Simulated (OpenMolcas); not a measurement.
# Fe⁴⁺: multiconfigurational calculation

- system: Fe⁴⁺, among 6 point charges of −1 e at 1.7 Å, trigonal antiprism (D3d), axial distortion 0.93, whose field is part of the energies.
- method: state-averaged SS-CASPT2, IPEA shift 0.25, imaginary shift 0.1 hartree, closed shells 3s 3p correlated, active space 4 electrons in the shell 3d, basis ANO-RCC-VDZP, DKH2 scalar Hamiltonian, spin-orbit coupling by RASSI with atomic mean-field integrals (OpenMolcas)

### Input file
```
&GATEWAY
Coord
1

Fe 0.0 0.0 0.0
Basis=ANO-RCC-VDZP
Group=XYZ
NoMove
AngMom=0.0 0.0 0.0
AMFI
XField
3 Angstrom 0
0.000000 1.319356 1.072054 -1.000000
1.142596 -0.659678 1.072054 -1.000000
1.142596 0.659678 -1.072054 -1.000000
&SEWARD
&RASSCF
FileOrb=start.orb
Symmetry=1
Spin=5
nActEl=4 0 0
Inactive=3 6
Ras2=5 0
CIRoot=5 5 1
SDav=5
CIMx=300
Iter=120 100
PrWF=0.3
OrbListing=Nothing
MaxOrb=0
>>> COPY $Project.JobIph JOB001
&RASSCF
FileOrb=start.orb
Symmetry=1
Spin=3
nActEl=4 0 0
Inactive=3 6
Ras2=5 0
CIRoot=45 45 1
SDav=45
CIMx=300
Iter=120 100
PrWF=0.3
OrbListing=Nothing
MaxOrb=0
>>> COPY $Project.JobIph JOB002
&RASSCF
FileOrb=start.orb
Symmetry=1
Spin=1
nActEl=4 0 0
Inactive=3 6
Ras2=5 0
CIRoot=50 50 1
SDav=50
CIMx=300
Iter=120 100
PrWF=0.3
OrbListing=Nothing
MaxOrb=0
>>> COPY $Project.JobIph JOB003
&RASSI
NrOfJobIphs=3 5 45 50
1 2 3 4 5
1 2 3 4 5 6 7 8 9 10 11 12 13 14 15 16 17 18 19 20 21 22 23 24 25 26 27
28 29 30 31 32 33 34 35 36 37 38 39 40 41 42 43 44 45
1 2 3 4 5 6 7 8 9 10 11 12 13 14 15 16 17 18 19 20 21 22 23 24 25 26 27
28 29 30 31 32 33 34 35 36 37 38 39 40 41 42 43 44 45 46 47 48 49 50
IphNames
JOB001
JOB002
JOB003
EJob
SpinOrbit
DIPRint=1.0
SOCoupling=1000.0
Subsets=2
Property=9
'ANGMOM' 1 'ANGMOM' 2 'ANGMOM' 3 'MLTPL  1' 1 'MLTPL  1' 2 'MLTPL  1' 3
'AMFI' 1 'AMFI' 2 'AMFI' 3
SOProperty=3
'ANGMOM' 1 'ANGMOM' 2 'ANGMOM' 3
>>> COPY JOB001 $Project.JobIph
&CASPT2
Multistate=5 1 2 3 4 5
NoMult
Frozen=2 3
IPEA=0.25
Imaginary=0.1
MaxIter=60
WThr=0.0 0.3 0.05
PrWF=0.5
NoMix
>>> COPY JOB002 $Project.JobIph
&CASPT2
Multistate=45 1 2 3 4 5 6 7 8 9 10 11 12 13 14 15 16 17 18 19 20 21 22
23 24 25 26 27 28 29 30 31 32 33 34 35 36 37 38 39 40 41 42 43 44 45
NoMult
Frozen=2 3
IPEA=0.25
Imaginary=0.1
MaxIter=60
WThr=0.0 0.3 0.05
PrWF=0.5
NoMix
>>> COPY JOB003 $Project.JobIph
&CASPT2
Multistate=50 1 2 3 4 5 6 7 8 9 10 11 12 13 14 15 16 17 18 19 20 21 22
23 24 25 26 27 28 29 30 31 32 33 34 35 36 37 38 39 40 41 42 43 44 45 46
47 48 49 50
NoMult
Frozen=2 3
IPEA=0.25
Imaginary=0.1
MaxIter=60
WThr=0.0 0.3 0.05
PrWF=0.5
NoMix
```

The file start.orb holds starting orbitals from an earlier step. A driver script formed the levels outside the program, from RASSI's spin-orbit matrix and the CASPT2 energies (for multi-state variants, the effective Hamiltonian), averaged over the components of each term or state. The log and the time are those of the CASPT2 step.

Run as:
```bash
OMP_NUM_THREADS=1 MOLCAS_MEM=1689 MOLCAS_PROJECT=a pymolcas a.inp > a.log  # once for each step of the input, in one work folder
```

### Log (extracts)
```
--- CASPT2 ---
Orbital specifications:
      -----------------------

      Symmetry species                           1   2
                                                ag  au
      Frozen orbitals                            2   3
      Inactive orbitals                          1   3
      Active orbitals                            5   0
      Secondary orbitals                         7  13
      Deleted orbitals                           0   0
      Number of basis functions                 15  19
Type of calculation                        SS-CASPT2
      Fock operator                              state-specific
      IPEA shift                                 0.25
      Real shift                                 0.00
      Imaginary shift                            0.10
      The input orbitals will be transformed to quasi-canonical
Reference energy:       -1274.9778042093
      E2 (Non-variational):      -0.2308973858
      Shift correction:          -0.0000489883
      E2 (Variational):          -0.2309463740
      Total energy:           -1275.2087505833
      Residual norm:              0.0000002725
      Reference weight:           0.96892
      Contributions to the CASPT2 correlation energy
      Active & Virtual Only:         -0.0251977985
      One Inactive Excited:          -0.1147341098
      Two Inactive Excited:          -0.0909654774
Reference energy:       -1274.9778042045
      E2 (Non-variational):      -0.2308533621
      Shift correction:          -0.0000489367
      E2 (Variational):          -0.2309022988
      Total energy:           -1275.2087065032
      Residual norm:              0.0000002673
      Reference weight:           0.96893
      Contributions to the CASPT2 correlation energy
      Active & Virtual Only:         -0.0251733297
      One Inactive Excited:          -0.1147331527
      Two Inactive Excited:          -0.0909468797
::    CASPT2 Root  1     Total energy:  -1275.20875058
::    CASPT2 Root  2     Total energy:  -1275.20870650
::    CASPT2 Root  3     Total energy:  -1275.20027833
::    CASPT2 Root  4     Total energy:  -1275.19346200
::    CASPT2 Root  5     Total energy:  -1275.19353356
--- CASPT2 ---
Orbital specifications:
      -----------------------

      Symmetry species                           1   2
                                                ag  au
      Frozen orbitals                            2   3
      Inactive orbitals                          1   3
      Active orbitals                            5   0
      Secondary orbitals                         7  13
      Deleted orbitals                           0   0
      Number of basis functions                 15  19
Type of calculation                        SS-CASPT2
      Fock operator                              state-specific
      IPEA shift                                 0.25
      Real shift                                 0.00
      Imaginary shift                            0.10
      The input orbitals will be transformed to quasi-canonical
Reference energy:       -1274.8598486931
      E2 (Non-variational):      -0.2316844647
      Shift correction:          -0.0000517519
      E2 (Variational):          -0.2317362166
      Total energy:           -1275.0915849097
      Residual norm:              0.0000001061
      Reference weight:           0.96866
      Contributions to the CASPT2 correlation energy
      Active & Virtual Only:         -0.0242639035
      One Inactive Excited:          -0.1207903908
      Two Inactive Excited:          -0.0866301704
Reference energy:       -1274.8598486916
      E2 (Non-variational):      -0.2316437650
      Shift correction:          -0.0000517623
      E2 (Variational):          -0.2316955273
      Total energy:           -1275.0915442189
      Residual norm:              0.0000001061
      Reference weight:           0.96867
      Contributions to the CASPT2 correlation energy
      Active & Virtual Only:         -0.0242739927
      One Inactive Excited:          -0.1207555969
      Two Inactive Excited:          -0.0866141754
::    CASPT2 Root  1     Total energy:  -1275.09158491
::    CASPT2 Root  2     Total energy:  -1275.09154422
::    CASPT2 Root  3     Total energy:  -1275.08905039
::    CASPT2 Root  4     Total energy:  -1275.08680958
::    CASPT2 Root  5     Total energy:  -1275.08653770
::    CASPT2 Root  6     Total energy:  -1275.08372072
::    CASPT2 Root  7     Total energy:  -1275.08373962
::    CASPT2 Root  8     Total energy:  -1275.08536057
::    CASPT2 Root  9     Total energy:  -1275.08259780
::    CASPT2 Root 10     Total energy:  -1275.08380067
::    CASPT2 Root 11     Total energy:  -1275.08370004
::    CASPT2 Root 12     Total energy:  -1275.08012240
::    CASPT2 Root 13     Total energy:  -1275.08033360
::    CASPT2 Root 14     Total energy:  -1275.07966024
::    CASPT2 Root 15     Total energy:  -1275.07450106
::    CASPT2 Root 16     Total energy:  -1275.07380591
::    CASPT2 Root 17     Total energy:  -1275.07373179
::    CASPT2 Root 18     Total energy:  -1275.07250229
::    CASPT2 Root 19     Total energy:  -1275.06497737
::    CASPT2 Root 20     Total energy:  -1275.06277869
::    CASPT2 Root 21     Total energy:  -1275.06280300
::    CASPT2 Root 22     Total energy:  -1275.06131749
::    CASPT2 Root 23     Total energy:  -1275.05878897
::    CASPT2 Root 24     Total energy:  -1275.05887483
::    CASPT2 Root 25     Total energy:  -1275.05898205
::    CASPT2 Root 26     Total energy:  -1275.05633835
::    CASPT2 Root 27     Total energy:  -1275.05634498
::    CASPT2 Root 28     Total energy:  -1275.05070103
::    CASPT2 Root 29     Total energy:  -1275.04969956
::    CASPT2 Root 30     Total energy:  -1275.04979175
--- CASPT2 ---
Orbital specifications:
      -----------------------

      Symmetry species                           1   2
                                                ag  au
      Frozen orbitals                            2   3
      Inactive orbitals                          1   3
      Active orbitals                            5   0
      Secondary orbitals                         7  13
      Deleted orbitals                           0   0
      Number of basis functions                 15  19
Type of calculation                        SS-CASPT2
      Fock operator                              state-specific
      IPEA shift                                 0.25
      Real shift                                 0.00
      Imaginary shift                            0.10
      The input orbitals will be transformed to quasi-canonical
Reference energy:       -1274.7989375167
      E2 (Non-variational):      -0.2327595055
      Shift correction:          -0.0000513154
      E2 (Variational):          -0.2328108209
      Total energy:           -1275.0317483376
      Residual norm:              0.0000000780
      Reference weight:           0.96856
      Contributions to the CASPT2 correlation energy
      Active & Virtual Only:         -0.0227370275
      One Inactive Excited:          -0.1268814190
      Two Inactive Excited:          -0.0831410589
Reference energy:       -1274.7989375134
      E2 (Non-variational):      -0.2325897885
      Shift correction:          -0.0000512996
      E2 (Variational):          -0.2326410880
      Total energy:           -1275.0315786014
      Residual norm:              0.0000000784
      Reference weight:           0.96859
      Contributions to the CASPT2 correlation energy
      Active & Virtual Only:         -0.0227138331
      One Inactive Excited:          -0.1268134570
      Two Inactive Excited:          -0.0830624984
::    CASPT2 Root  1     Total energy:  -1275.03174834
::    CASPT2 Root  2     Total energy:  -1275.03157860
::    CASPT2 Root  3     Total energy:  -1275.03173015
::    CASPT2 Root  4     Total energy:  -1275.03177623
::    CASPT2 Root  5     Total energy:  -1275.03165397
::    CASPT2 Root  6     Total energy:  -1275.02744624
::    CASPT2 Root  7     Total energy:  -1275.02919087
::    CASPT2 Root  8     Total energy:  -1275.02826052
::    CASPT2 Root  9     Total energy:  -1275.03230598
::    CASPT2 Root 10     Total energy:  -1275.03250723
::    CASPT2 Root 11     Total energy:  -1275.03078334
::    CASPT2 Root 12     Total energy:  -1275.02464878
::    CASPT2 Root 13     Total energy:  -1275.02471933
::    CASPT2 Root 14     Total energy:  -1275.01853088
::    CASPT2 Root 15     Total energy:  -1275.01785695
::    CASPT2 Root 16     Total energy:  -1275.01764184
::    CASPT2 Root 17     Total energy:  -1275.02190618
::    CASPT2 Root 18     Total energy:  -1275.02183005
::    CASPT2 Root 19     Total energy:  -1275.00755045
::    CASPT2 Root 20     Total energy:  -1275.00768145
::    CASPT2 Root 21     Total energy:  -1275.00986210
::    CASPT2 Root 22     Total energy:  -1275.00899619
::    CASPT2 Root 23     Total energy:  -1275.00277975
::    CASPT2 Root 24     Total energy:  -1274.98799742
::    CASPT2 Root 25     Total energy:  -1274.98751710
::    CASPT2 Root 26     Total energy:  -1274.97494885
::    CASPT2 Root 27     Total energy:  -1274.97524686
::    CASPT2 Root 28     Total energy:  -1274.96898659
::    CASPT2 Root 29     Total energy:  -1274.95247690
::    CASPT2 Root 30     Total energy:  -1274.95176821
```

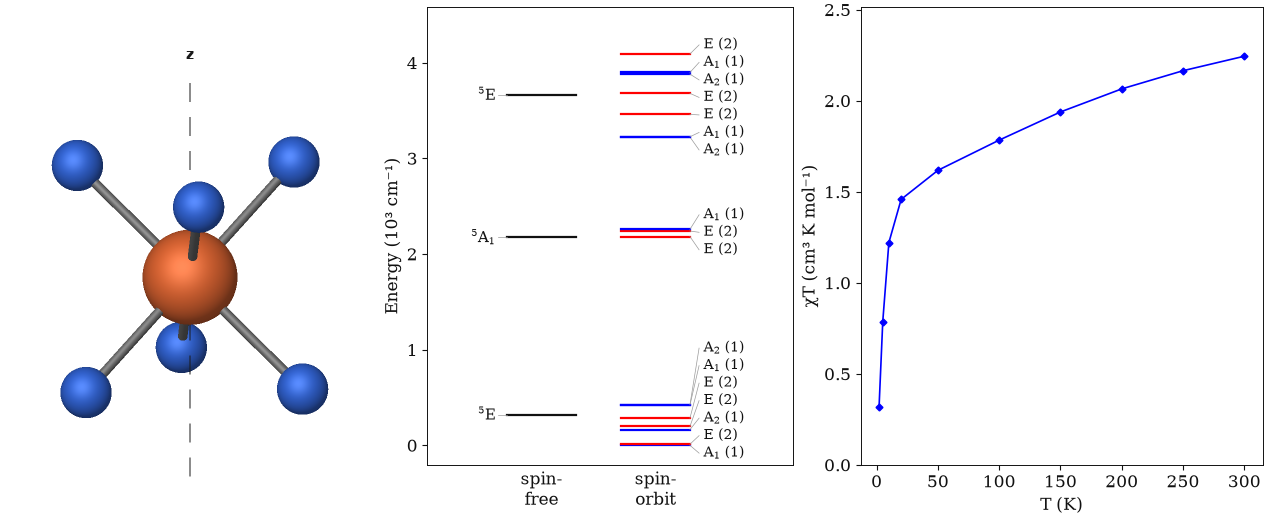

*Fe⁴⁺ (3d⁴) among 6 point charges of −1 e at 1.7 Å, arranged as: trigonal antiprism (D3d), axial distortion 0.93, with its levels and susceptibility. Labels give the representation in O, Td, D4 or D3 as the site allows (double group for half-integer spin) where it could be assigned and, in brackets, the degeneracy; spin-free states, where drawn, share the zero of the spin-orbit levels. Powder susceptibility by Van Vleck's formula.*

The ground level is A₁, non-degenerate, 100 % from states of spin multiplicity 5. The next level lies at 12 cm⁻¹ (E). The lowest spin-free state is ⁵E, from the free-ion D term; of the same spin there follow at 1,850 cm⁻¹ (⁵A₁) and 3,340 cm⁻¹ (⁵E) above it. χT is 0.320 cm³ K mol⁻¹ at 2 K and 2.24 at 300 K, an effective moment of 4.24 μB.

### Summary

| quantity | value |
| --- | --- |
| outcome | converged |
| energy of the lowest spin-free term | −1275.20873 hartree |
| energy of the lowest spin-orbit level | −1275.21018 hartree |
| CASPT2 correlation energy | −0.2309 hartree |
| largest spread among components of a term | 138.4 cm⁻¹ |
| lowest reference weight | 0.957 |
| hardware | 1 thread of Arm Neoverse V2, 24 GiB of memory available, shared host |
| wall time | 4.7 s |

### Remarks

The components of ¹E, which symmetry makes degenerate, are split by 138 cm⁻¹ in CASPT2, and those of 6 more by over 50 cm⁻¹. This is an artefact; the levels of such states rest on averages and are uncertain by about as much. Caveats: point charges lack covalency, field too small at true ligand charges; small active space favours high spin, ground spin may be wrong.
